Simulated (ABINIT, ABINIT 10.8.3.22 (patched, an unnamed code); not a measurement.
**SrCl2 (Fm-3m): G0W0 with ABINIT, start to end**

Aim: the G0W0 gap of SrCl2 (Fm-3m) on PBE, step by step.

Program: ABINIT 10.8.3.22 (patched build). Level of theory: PBE and many-body steps on it, plane waves. Results are calculated unless marked as measured.

### Step 1. The structure

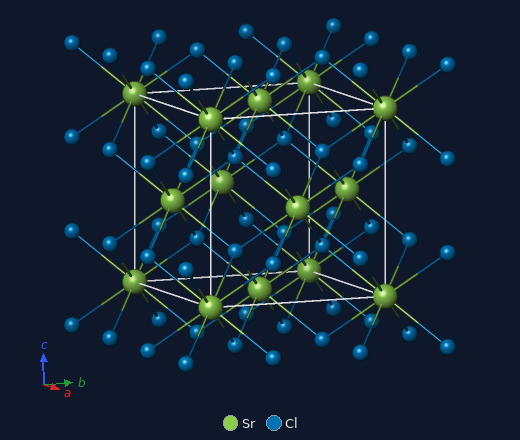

The starting structure, seen slightly off an axis (strontium green, chlorine blue). This picture shows the conventional cell, with its axes. Some periodic images of atoms are drawn too.

The cell and positions come from the Crystallography Open Database and are kept as given unless a step says otherwise.

### Step 2. Ground state

This step: ABINIT 10.8.3.22 (patched build); DFT, PBE, plane waves, norm-conserving pseudopotentials.

The ground-state density comes first.

Input file run.abi:

```
acell 3*1.0 Angstrom
rprim 
  -0.000000000000 3.488350000000 3.488350000000
  3.488350000000 -0.000000000000 3.488350000000
  3.488350000000 3.488350000000 -0.000000000000
ntypat 2
znucl 38 17
natom 3
typat 1 2 2
xred 
  0.000000000000 0.000000000000 0.000000000000
  0.250000000000 0.250000000000 0.250000000000
  0.750000000000 0.750000000000 0.750000000000
pp_dirpath "pseudos"
pseudos "Sr.upf, Cl.upf"
ecut 28
ngkpt 6 6 6
nshiftk 1
shiftk 0 0 0
kptopt 1
chksymbreak 0
nband 17
occopt 1
tolvrs 1e-10
nstep 60
prtwf 0
optforces 0
optstress 0
indata_prefix "in"
outdata_prefix "out"
tmpdata_prefix "tmp"
```

On the command line:

```sh
> abinit run.abi > log
```

Numbers of over 12 decimals in the logs are rounded to 6 here.

Log:

```text
.Version 10.8.3.22 of ABINIT. v10.8.2 released Aug 2026.

 Symmetries : space group Fm -3 m (#225); Bravais cF (face-center cubic)
================================================================================
 Values of the parameters that define the memory need of the present run
     intxc =       0    ionmov =       0      iscf =       7    lmnmax =       6
     lnmax =       6     mgfft =      48  mpssoang =       3    mqgrid =    3001
     natom =       3  nloc_mem =       1    nspden =       1   nspinor =       1
    nsppol =       1      nsym =      48    n1xccc =    2501    ntypat =       2
    occopt =       1   xclevel =       2
-    mband =          17        mffmem =           1         mkmem =          16
       mpw =        4087          nfft =      110592          nkpt =          16
================================================================================
  Rough estimation (10% accuracy) of disk space for files :
================================================================================

--------------------------------------------------------------------------------
------------- Echo of variables that govern the present computation ------------
--------------------------------------------------------------------------------
 -outvars: echo values of preprocessed input variables --------
            acell      1.8897261259E+00  1.8897261259E+00  1.8897261259E+00 Bohr

      chksymbreak           0
             ecut      2.80000000E+01 Hartree
-          fftalg         112

              ixc     -101130
              kpt      0.00000000E+00  0.00000000E+00  0.00000000E+00
                       1.66666667E-01  0.00000000E+00  0.00000000E+00
                       3.33333333E-01  0.00000000E+00  0.00000000E+00
                       5.00000000E-01  0.00000000E+00  0.00000000E+00
                       1.66666667E-01  1.66666667E-01  0.00000000E+00
                       3.33333333E-01  1.66666667E-01  0.00000000E+00
                       5.00000000E-01  1.66666667E-01  0.00000000E+00
                      -3.33333333E-01  1.66666667E-01  0.00000000E+00
                      -1.66666667E-01  1.66666667E-01  0.00000000E+00
   [... 5 further rows ...]
                      -3.33333333E-01  3.33333333E-01  1.66666667E-01
                      -3.33333333E-01  5.00000000E-01  1.66666667E-01
         kptrlatt        6    0    0      0    6    0      0    0    6
          kptrlen      5.59351966E+01
P           mkmem          16
            natom           3
            nband          17
            ngfft          48      48      48
             nkpt          16
            nstep          60
             nsym          48
           ntypat           2
              occ      2.000000  2.000000  2.000000  2.000000  2.000000  2.000000
                       2.000000  2.000000  2.000000  2.000000  2.000000  2.000000
                       0.000000  0.000000  0.000000  0.000000  0.000000
        optforces           0
        optstress           0
            prtwf           0
            rprim     -0.0000000000E+00  3.4883500000E+00  3.4883500000E+00
[...]
spgroup         225

           tolvrs      1.00000000E-10

             xred      0.0000000000E+00  0.0000000000E+00  0.0000000000E+00
[...]
znucl       38.00000   17.00000

================================================================================

 chkinp: Checking input parameters for consistency.

================================================================================
== DATASET  1 ==================================================================
-   mpi_nproc: 1, omp_nthreads: -1 (-1 if OMP is not activated)

--- !DatasetInfo
iteration_state: {dtset: 1, }
dimensions: {natom: 3, nkpt: 16, mband: 17, nsppol: 1, nspinor: 1, nspden: 1, mpw: 4087, }
cutoff_energies: {ecut:  28.0, pawecutdg:  -1.0, }
electrons: {nelect:   2.40000000E+01, charge:   0.00000000E+00, occopt:   1.00000000E+00, tsmear:   1.00000000E-02, }

 Real(R)+Recip(G) space primitive vectors, cartesian coordinates (Bohr,Bohr^-1):
 R(1)=  0.0000000  6.5920261  6.5920261  G(1)= -0.0758492  0.0758492  0.0758492
 R(2)=  6.5920261  0.0000000  6.5920261  G(2)=  0.0758492 -0.0758492  0.0758492
 R(3)=  6.5920261  6.5920261  0.0000000  G(3)=  0.0758492  0.0758492 -0.0758492
 Unit cell volume ucvol=  5.7291047E+02 bohr^3
 Angles (23,13,12)=  6.00000000E+01  6.00000000E+01  6.00000000E+01 degrees

 getcut: wavevector=  0.0000  0.0000  0.0000  ngfft=  48  48  48
         ecut(hartree)=     28.000   => boxcut(ratio)=   2.16154

--- Pseudopotential description ------------------------------------------------
- Sr Generated using ONCVPSP code by D. R. Hamann
- 38.00000  10.00000  171031                  znucl, zion, pspdat
12 -101130 2 -1 1834                          pspcod,pspxc,lmax,lloc,mmax
     nproj     2     2     2
  pspatm : epsatm=   12.84204793
         --- l  ekb(1:nproj) -->
[...]
pspatm: atomic psp has been read  and splines computed

- Cl Generated using ONCVPSP code by D. R. Hamann
- 17.00000   7.00000  171031                  znucl, zion, pspdat
12 -101130 2 -1 1028                          pspcod,pspxc,lmax,lloc,mmax
     nproj     2     2     2
  pspatm : epsatm=    9.12776517
         --- l  ekb(1:nproj) -->
[...]
pspatm: atomic psp has been read  and splines computed

   7.46341878E+02                                ecore*ucvol(ha*bohr**3)
--------------------------------------------------------------------------------

_setup2: Arith. and geom. avg. npw (full set) are    4056.921    4056.900

================================================================================

--- !BeginCycle
iteration_state: {dtset: 1, }
solver: {iscf: 7, nstep: 60, nline: 4, wfoptalg: 0, }
tolerances: {tolvrs: 1.00E-10, }

     iter   Etot(hartree)      deltaE(h)  residm     vres2
 ETOT  1  -67.274732836100    -6.727E+01 3.901E-02 1.042E+02
 ETOT  2  -67.304465238044    -2.973E-02 5.773E-03 1.264E+01
 ETOT  3  -67.306500165254    -2.035E-03 2.280E-03 5.185E-01
 ETOT  4  -67.306519931808    -1.977E-05 1.361E-03 6.038E-02
 ETOT  5  -67.306521191953    -1.260E-06 3.411E-03 4.551E-03
 ETOT  6  -67.306521315693    -1.237E-07 5.230E-04 1.119E-04
 ETOT  7  -67.306521320030    -4.337E-09 4.380E-04 7.238E-07
 ETOT  8  -67.306521320071    -4.168E-11 1.900E-04 1.666E-08
 ETOT  9  -67.306521320069     2.487E-12 8.692E-05 1.686E-10
 ETOT 10  -67.306521320070    -1.336E-12 6.303E-05 1.799E-12

 At SCF step   10       vres2   =  1.80E-12 < tolvrs=  1.00E-10 =>converged.

--- !ResultsGS
iteration_state: {dtset: 1, }
comment   : Summary of ground state results
lattice_vectors:
- [ -0.0000000,   6.5920261,   6.5920261, ]
- [  6.5920261,  -0.0000000,   6.5920261, ]
- [  6.5920261,   6.5920261,  -0.0000000, ]
lattice_lengths: [   9.32253,    9.32253,    9.32253, ]
lattice_angles: [ 60.000,  60.000,  60.000, ] # degrees, (23, 13, 12)
lattice_volume:   5.7291047E+02
convergence: {deltae: -1.336E-12, res2:  1.799E-12, residm:  6.303E-05, diffor:  0.000E+00, }
etotal    :  -6.73065213E+01
entropy   :   0.00000000E+00
fermie    :   6.12810147E-02
cartesian_stress_tensor: null
pressure_GPa: null
xred      :
- [  0.0000E+00,   0.0000E+00,   0.0000E+00, Sr]
- [  2.5000E-01,   2.5000E-01,   2.5000E-01, Cl]
- [  7.5000E-01,   7.5000E-01,   7.5000E-01, Cl]
cartesian_forces: null
force_length_stats: {min: null, max: null, mean: null, }

 Integrated electronic density in atomic spheres:
 ------------------------------------------------
 Atom  Sphere_radius  Integrated_density
[...]
2        2.00000          5.12424954
    3        2.00000          5.12424954
================================================================================

 ----iterations are completed or convergence reached----

 Mean square residual over all n,k,spin=   59.474E-08; max=  63.027E-06
 reduced coordinates (array xred) for    3 atoms
       0.000000000000      0.000000000000      0.000000000000
       0.250000000000      0.250000000000      0.250000000000
       0.750000000000      0.750000000000      0.750000000000
 rms dE/dt=  0.0000E+00; max dE/dt=  0.0000E+00; dE/dt below (all hartree)
    1       0.000000000000      0.000000000000      0.000000000000
    2       0.000000000000      0.000000000000      0.000000000000
    3       0.000000000000      0.000000000000      0.000000000000

 cartesian coordinates (angstrom) at end:
    1      0.000000     0.000000     0.000000
    2      1.744175     1.744175     1.744175
    3      5.232525     5.232525     5.232525
 length scales=  1.889726125908  1.889726125908  1.889726125908 bohr
              =  1.000000000000  1.000000000000  1.000000000000 angstroms
 prteigrs : about to open file out_EIG
 Fermi (or HOMO) energy (hartree) =   0.06128   Average Vxc (hartree)=  -0.31029
 Eigenvalues (hartree) for nkpt=  16  k points:
 kpt#   1, nband= 17, wtk=  0.00463, kpt=  0.0000  0.0000  0.0000 (reduced coord)
  -1.14545   -0.48351   -0.48351   -0.48351   -0.42746   -0.39632   -0.01649   -0.01649
  -0.01649    0.04900    0.04900    0.04900    0.25763    0.28575    0.28575    0.39110
   0.39111
 prteigrs : prtvol=0 or 1, do not print more k-points.

--- !EnergyTerms
iteration_state     : {dtset: 1, }
comment             : Components of total free energy in Hartree
kinetic             :  2.03871203322830E+01
hartree             :  1.16834237510161E+01
xc                  : -1.74262113319001E+01
Ewald energy        : -4.69938437862011E+01
psp_core            :  1.30271992188222E+00
local_psp           : -4.57380997932165E+01
non_local_psp       :  9.47836958606617E+00
total_energy        : -6.73065213200702E+01
total_energy_eV     : -1.83150374851379E+03
band_energy         : -6.66586340283662E+00

== END DATASET(S) ==============================================================
================================================================================

 -outvars: echo values of variables after computation  --------
           etotal     -6.7306521320E+01
            nband          17
             nkpt          16
          spgroup         225
 [... the other variables as echoed above ...]

 Calculation completed.
```

Elapsed: 39 s, on 1 MPI rank of Arm Neoverse V1, shared host; peak memory 0.1 GiB.

Numbers from this step:

- total energy: -1831.5037 eV
- gap: 5.343 eV
- k of the valence top: 0.5, 0.5, 0
- k of the conduction bottom: 0, 0, 0
- least direct gap: 5.512 eV

The gap is indirect, with the least direct gap 0.17 eV higher.

(Continued in part 2 of 3.)

[Paths, hosts, dates, memory and timing lines, banners, echoed tables and standing remarks are left out of the program output.]

[Logs are printed without paths, hosts, clocks, repeated set-up lines and the standing remarks that a program may print on its own settings, such as how far it seeks lower states.]

[Runs of the session that timed out or met a known fault of the program may be left out.]

[Hosts, paths, dates, database ids (printed as entryN), source tags and the programs' standing remarks are cut or masked in the printed files.]

[G0W0 gaps are taken among the corrected bands and points alone; a level outside them can change the order at an edge.]

[Where the unnamed code stands beside ABINIT at settings called matched, ABINIT's density can come from a denser mesh and the files from another edition; pairs whose starting gaps differed by over 0.03 eV were left out, so agreement reads better than it is.]
